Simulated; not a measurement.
**CH₅FNSi radical: one molecule under many settings**

Aim: run CH₅FNSi radical under a spread of inputs, and see what each costs and gives.

The runs use an electronic-structure code, Gaussian basis; the settings change from run to run.

### 1 The geometry

An earlier PBE0-D4 in a triple-zeta def2 set relaxation fixed the geometry.

SMILES `C[SiH]([NH])F`, 9 atoms, charge 0, spin multiplicity 2.

Atoms are counted from 1 here; the program's logs count them from 0.

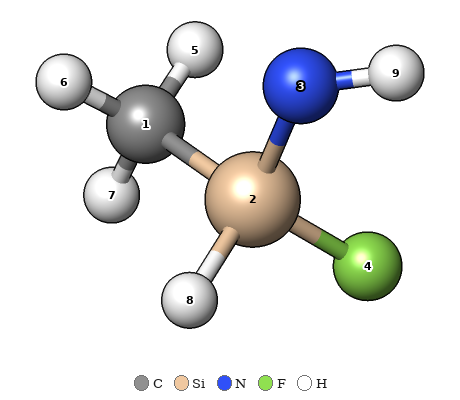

The geometry (carbon grey, silicon light orange, nitrogen blue, fluorine green, hydrogen white); atoms are numbered from 1 in the order of the file.

### 2 HF/x2c-TZVPPall

This run has restricted open-shell orbitals, atoms shaken by 0.03 Å, density fitting with def2-universal-jkfit.

The input, in.yaml:

```yaml
crystal:
  periodic: [false, false, false]
  atoms:
    - {symbol: C, position_ang: [-0.423030, 1.113880, -0.400335]}
    - {symbol: Si, position_ang: [-0.079952, -0.633501, 0.155606]}
    - {symbol: N, position_ang: [1.331627, -0.765083, 1.025218]}
    - {symbol: F, position_ang: [-0.263955, -1.553018, -1.113861]}
    - {symbol: H, position_ang: [0.401199, 1.406545, -1.054849]}
    - {symbol: H, position_ang: [-0.376230, 1.799787, 0.504203]}
    - {symbol: H, position_ang: [-1.382838, 1.264939, -0.887796]}
    - {symbol: H, position_ang: [-1.197096, -1.148690, 1.078189]}
    - {symbol: H, position_ang: [2.012166, -1.420335, 0.672881]}
basis:
  gaussian: {orbitals: x2c-TZVPPall, fitting: {mean_field: def2-universal-jkfit}}
magnetization: {spin_polarized: false, initial_magnetization: 1}
hamiltonian: {xc: {name: HF}}
output: {forces: true}
```

Started as:

```sh
> dft run in.yaml --threads 4 --pin off --events-out ev --progress --plain --max-ram 10444MiB
```

What it wrote, shortened:

```text
Functional definition: HF
  name "HF"
  cite "Fock, Z. Phys. 61, 126 (1930) doi:10.1007/BF01340294"
  parent pbe
[...]
447 factors; integrals over basis functions are off by at most 1.7e0 eV
[...]
mean field -13183.31677358 eV, -484.4779554560 hartree, gradient 2.7e-5 eV, S^2 0.750000; 0 other end points of the search recorded, 0 dependent functions left out
[...]
reference -13183.31677358 eV, -484.4779554560 hartree; 21, 20 occupied and 184, 185 virtual orbitals, 447 factors
Total energy: -13183.31677358 eV, -484.4779554560 hartree
Relativity: scalar
Atom 0 at    -0.423030     1.113880    -0.400335 Å, force     0.799222     0.910005     1.414338 eV/Å
Atom 1 at    -0.079952    -0.633501     0.155606 Å, force    -4.203046     0.148446    -0.138631 eV/Å
Atom 2 at     1.331627    -0.765083     1.025218 Å, force     2.068791    -0.473847     0.387409 eV/Å
Atom 3 at    -0.263955    -1.553018    -1.113861 Å, force     0.594234    -0.187928    -0.208849 eV/Å
Atom 4 at     0.401199     1.406545    -1.054849 Å, force    -0.381714     0.188763    -0.058373 eV/Å
Atom 5 at    -0.376230     1.799787     0.504203 Å, force    -0.095411    -0.898847    -1.247047 eV/Å
Atom 6 at    -1.382838     1.264939    -0.887796 Å, force     0.273596    -0.228312     0.001514 eV/Å
Atom 7 at    -1.197096    -1.148690     1.078189 Å, force     0.887876     0.391627    -0.457153 eV/Å
Atom 8 at     2.012166    -1.420335     0.672881 Å, force     0.056452     0.150093     0.306791 eV/Å
Dipole moment:     0.207766     0.106326    -0.066756 e Å
```

Run time: 2.4 s. Hardware: 4 threads of Arm Neoverse V2, shared host.

Largest force 4.208 eV/Å, dipole 1.17 D.

### 3 PBE-QIDH/STO-3G

Options: atoms shaken by 0.08 Å, density fitting with def2-universal-jkfit, relativity set to scalar.

The input, in.yaml:

```yaml
crystal:
  periodic: [false, false, false]
  atoms:
    - {symbol: C, position_ang: [-0.401360, 1.058288, -0.351787]}
    - {symbol: Si, position_ang: [-0.174129, -0.647088, 0.057764]}
    - {symbol: N, position_ang: [1.268328, -0.846443, 1.010140]}
    - {symbol: F, position_ang: [-0.140611, -1.528990, -1.130580]}
    - {symbol: H, position_ang: [0.424762, 1.282890, -1.146550]}
    - {symbol: H, position_ang: [-0.336412, 1.691534, 0.563210]}
    - {symbol: H, position_ang: [-1.302771, 1.160511, -0.889773]}
    - {symbol: H, position_ang: [-1.310774, -1.152897, 1.234970]}
    - {symbol: H, position_ang: [1.983008, -1.322158, 0.643807]}
basis:
  gaussian: {orbitals: STO-3G, fitting: {mean_field: def2-universal-jkfit}}
magnetization: {spin_polarized: true, initial_magnetization: 1}
hamiltonian: {xc: {name: PBE-QIDH}, pseudopotentials: {relativity: scalar}}
output: {forces: true}
```

Launched as before.

What it wrote, shortened:

```text
Functional definition: PBE-QIDH
  name "PBE-QIDH"
  cite "Brémond, Sancho-García, Pérez-Jiménez & Adamo, J. Chem. Phys. 141, 031101 (2014) doi:10.1063/1.4890314"
  cite "Perdew, Burke & Ernzerhof, Phys. Rev. Lett. 77, 3865 (1996) doi:10.1103/PhysRevLett.77.3865"
[...]
447 factors; integrals over basis functions are off by at most 7.5e-3 eV
[...]
mean field -13035.26090001 eV, -479.0370024583 hartree, gradient 2.6e-6 eV, S^2 0.755036; 2 other end points of the search recorded, 0 dependent functions left out
8 core orbitals not correlated: weight in the atoms' cores, before any rotation towards them, 1.000 or more for the frozen orbitals, at most 0.000 for the correlated occupied ones
reference -13035.26090634 eV, -479.0370026910 hartree; 13, 12 occupied and 8, 9 virtual orbitals, 447 factors
second order -4.18113170 eV of doubles, -0.00000000 eV of singles
[...]
Total energy: -13036.65461691 eV, -479.0882206096 hartree
Relativity: scalar
Atom 0 at    -0.401360     1.058288    -0.351787 Å, force     3.227564     2.060726    -1.562809 eV/Å
Atom 1 at    -0.174129    -0.647088     0.057764 Å, force    -3.107206     0.068687     9.924024 eV/Å
Atom 2 at     1.268328    -0.846443     1.010140 Å, force    -5.126584     4.710629     4.278650 eV/Å
Atom 3 at    -0.140611    -1.528990    -1.130580 Å, force    -0.158281    -4.415151    -6.146210 eV/Å
Atom 4 at     0.424762     1.282890    -1.146550 Å, force    -1.723318     0.254949     2.226193 eV/Å
Atom 5 at    -0.336412     1.691534     0.563210 Å, force    -0.081004    -0.212821    -1.297040 eV/Å
Atom 6 at    -1.302771     1.160511    -0.889773 Å, force    -1.703101     0.730770    -0.395878 eV/Å
Atom 7 at    -1.310774    -1.152897     1.234970 Å, force     2.611689     1.209317    -3.371419 eV/Å
Atom 8 at     1.983008    -1.322158     0.643807 Å, force     6.060240    -4.407107    -3.655512 eV/Å
Dipole moment:    -0.037621     0.043987    -0.335024 e Å
```

Run time: 1.4 s. Hardware: 4 threads of Arm Neoverse V2, shared host.

Largest force 10.399 eV/Å, dipole 1.63 D, ⟨S²⟩ 0.755.

### 4 RPA/6-31++G**

Set apart from the defaults: a grid of angular degree 23.

The input, in.yaml:

```yaml
crystal:
  periodic: [false, false, false]
  atoms:
    - {symbol: C, position_ang: [-0.394081, 1.112026, -0.371788]}
    - {symbol: Si, position_ang: [-0.145814, -0.646657, 0.154161]}
    - {symbol: N, position_ang: [1.352949, -0.771582, 1.010697]}
    - {symbol: F, position_ang: [-0.231671, -1.584617, -1.146396]}
    - {symbol: H, position_ang: [0.400013, 1.432152, -1.049858]}
    - {symbol: H, position_ang: [-0.390539, 1.771121, 0.498684]}
    - {symbol: H, position_ang: [-1.351504, 1.218458, -0.887213]}
    - {symbol: H, position_ang: [-1.187652, -1.126366, 1.097249]}
    - {symbol: H, position_ang: [2.036999, -1.450935, 0.677463]}
basis:
  gaussian: {orbitals: "6-31++G**", final_grid: {core_spheres: 8, valence_spheres: 7, degree: 23}}
magnetization: {spin_polarized: true, initial_magnetization: 1}
hamiltonian: {xc: {name: PBE0}}
correlation: {method: rpa}
```

Launched as before.

What it wrote, shortened:

```text
Functional definition: PBE0
  name "PBE0"
  cite "Adamo & Barone, J. Chem. Phys. 110, 6158 (1999) doi:10.1063/1.478522"
  cite "Perdew, Burke & Ernzerhof, Phys. Rev. Lett. 77, 3865 (1996) doi:10.1103/PhysRevLett.77.3865"
  parent pbe
[...]
970 factors; integrals over basis functions are off by at most 1.1e-3 eV
[...]
mean field -13194.61198172 eV, -484.8930466991 hartree, gradient 8.4e-6 eV, S^2 0.753965; 2 other end points of the search recorded, 0 dependent functions left out
8 core orbitals not correlated: weight in the atoms' cores, before any rotation towards them, 1.000 or more for the frozen orbitals, at most 0.000 for the correlated occupied ones
reference -13160.24016876 eV, -483.6299058706 hartree; 13, 12 occupied and 89, 90 virtual orbitals, 970 factors
Total energy: -13182.74836422 eV, -484.4570667972 hartree
```

Wall time 1.9 s (4 threads of Arm Neoverse V2, shared host).

⟨S²⟩ 0.754.

### 5 revPBE/cc-pVDZ

Set apart from the defaults: a point charge of 2.00 e beside it, D3(BJ) dispersion, high accuracy.

Edit in.yaml of step 4 so:

```diff
@@ -13,5 +13,6 @@
 basis:
-  gaussian: {orbitals: "6-31++G**", final_grid: {core_spheres: 8, valence_spheres: 7, degree: 23}}
+  gaussian: {orbitals: cc-pVDZ, point_charges: [{charge: 2.00, position_ang: [6.467, -0.195, -0.987]}]}
 magnetization: {spin_polarized: true, initial_magnetization: 1}
-hamiltonian: {xc: {name: PBE0}}
-correlation: {method: rpa}
+hamiltonian: {xc: {name: revPBE}, dispersion: d3bj}
+accuracy: high
+output: {forces: true}
```

Same command.

What it wrote, shortened:

```text
Functional definition: revPBE
  name "revPBE"
  cite "Zhang & Yang, Phys. Rev. Lett. 80, 890 (1998) doi:10.1103/PhysRevLett.80.890"
  cite "Perdew, Burke & Ernzerhof, Phys. Rev. Lett. 77, 3865 (1996) doi:10.1103/PhysRevLett.77.3865"
[...]
1986 factors; integrals over basis functions are off by at most 3.5e-9 eV
[...]
mean field -13199.91773220 eV, -485.0880294327 hartree, gradient 4.8e-8 eV, S^2 0.753005; 3 other end points of the search recorded, 0 dependent functions left out
[...]
reference -13199.91773633 eV, -485.0880295844 hartree; 21, 20 occupied and 64, 65 virtual orbitals, 1986 factors
Total energy: -13200.31708761 eV, -485.1027054734 hartree
Atom 0 at    -0.394081     1.112026    -0.371788 Å, force     0.105400     0.196732     0.048902 eV/Å
Atom 1 at    -0.145814    -0.646657     0.154161 Å, force    -0.685383     0.667948     1.224771 eV/Å
Atom 2 at     1.352949    -0.771582     1.010697 Å, force     0.657345     0.739758     0.795564 eV/Å
Atom 3 at    -0.231671    -1.584617    -1.146396 Å, force     0.027274    -1.348147    -1.944121 eV/Å
Atom 4 at     0.400013     1.432152    -1.049858 Å, force     0.379945     0.189159    -0.382294 eV/Å
Atom 5 at    -0.390539     1.771121     0.498684 Å, force    -0.022616     0.327606     0.446062 eV/Å
Atom 6 at    -1.351504     1.218458    -0.887213 Å, force    -0.474825    -0.011162    -0.248085 eV/Å
Atom 7 at    -1.187652    -1.126366     1.097249 Å, force    -0.251642    -0.068339     0.358212 eV/Å
Atom 8 at     2.036999    -1.450935     0.677463 Å, force     0.282291    -0.703350    -0.328246 eV/Å
Dipole moment:    -0.282848     0.194672    -0.045423 e Å
```

It took 3.2 s on 4 threads of Arm Neoverse V2, shared host.

Largest force 2.366 eV/Å, dipole 1.66 D, ⟨S²⟩ 0.753.

### 6 LC-wPBE/def2-TZVPP

Options: atoms shaken by 0.15 Å, the search for lower states set to light.

The input, in.yaml:

```yaml
crystal:
  periodic: [false, false, false]
  atoms:
    - {symbol: C, position_ang: [-0.276448, 0.912720, -0.416740]}
    - {symbol: Si, position_ang: [-0.176782, -0.622046, 0.238447]}
    - {symbol: N, position_ang: [1.487039, -0.769241, 1.132596]}
    - {symbol: F, position_ang: [-0.463866, -1.515897, -1.103497]}
    - {symbol: H, position_ang: [0.162036, 1.559343, -1.000176]}
    - {symbol: H, position_ang: [-0.524535, 1.787170, 0.123895]}
    - {symbol: H, position_ang: [-1.448793, 1.325516, -0.826278]}
    - {symbol: H, position_ang: [-1.050027, -1.172160, 1.056396]}
    - {symbol: H, position_ang: [2.045418, -1.331267, 0.756985]}
basis:
  gaussian: {orbitals: def2-TZVPP}
magnetization: {spin_polarized: true, initial_magnetization: 1}
hamiltonian: {xc: {name: LC-wPBE}}
scf: {lower_state_search: light}
output: {forces: true}
```

Same command.

What it wrote, shortened:

```text
Functional definition: LC-wPBE
  name "LC-wPBE"
  cite "Vydrov & Scuseria, J. Chem. Phys. 125, 234109 (2006) doi:10.1063/1.2409292"
  cite "Heyd & Scuseria, J. Chem. Phys. 120, 7274 (2004) doi:10.1063/1.1668634"
  cite "Ernzerhof & Perdew, J. Chem. Phys. 109, 3313 (1998) doi:10.1063/1.476928"
  cite "Perdew, Burke & Ernzerhof, Phys. Rev. Lett. 77, 3865 (1996) doi:10.1103/PhysRevLett.77.3865"
  parent pbe
[...]
1074 factors; their error is unknown
346 factors; integrals over basis functions are off by at most 2.5e-5 eV
[...]
mean field -13197.06695047 eV, -484.9832651365 hartree, gradient 4.0e-5 eV, S^2 0.753592; 2 other end points of the search recorded, 0 dependent functions left out
[...]
reference -13197.06695048 eV, -484.9832651367 hartree; 21, 20 occupied and 184, 185 virtual orbitals, 1074 factors
Total energy: -13197.06695048 eV, -484.9832651367 hartree
Atom 0 at    -0.276448     0.912720    -0.416740 Å, force    -7.672110     4.670016    -0.155260 eV/Å
Atom 1 at    -0.176782    -0.622046     0.238447 Å, force     5.048314    -2.947782    -1.224537 eV/Å
Atom 2 at     1.487039    -0.769241     1.132596 Å, force    -8.753411     6.374520     2.724900 eV/Å
Atom 3 at    -0.463866    -1.515897    -1.103497 Å, force     0.647777    -0.273811     0.600542 eV/Å
Atom 4 at     0.162036     1.559343    -1.000176 Å, force     4.083940     1.793364    -4.320547 eV/Å
Atom 5 at    -0.524535     1.787170     0.123895 Å, force     0.389951     0.652470     3.277132 eV/Å
Atom 6 at    -1.448793     1.325516    -0.826278 Å, force     2.622660    -2.721413     0.357752 eV/Å
Atom 7 at    -1.050027    -1.172160     1.056396 Å, force    -2.854696    -1.153276     2.925028 eV/Å
Atom 8 at     2.045418    -1.331267     0.756985 Å, force     6.487575    -6.394087    -4.185009 eV/Å
Dipole moment:    -0.113589     0.341172    -0.027363 e Å
```

Run time: 4.3 s. Hardware: 4 threads of Arm Neoverse V2, shared host.

Largest force 11.166 eV/Å, dipole 1.73 D, ⟨S²⟩ 0.754.

(Part 1 of 2 ends here.)
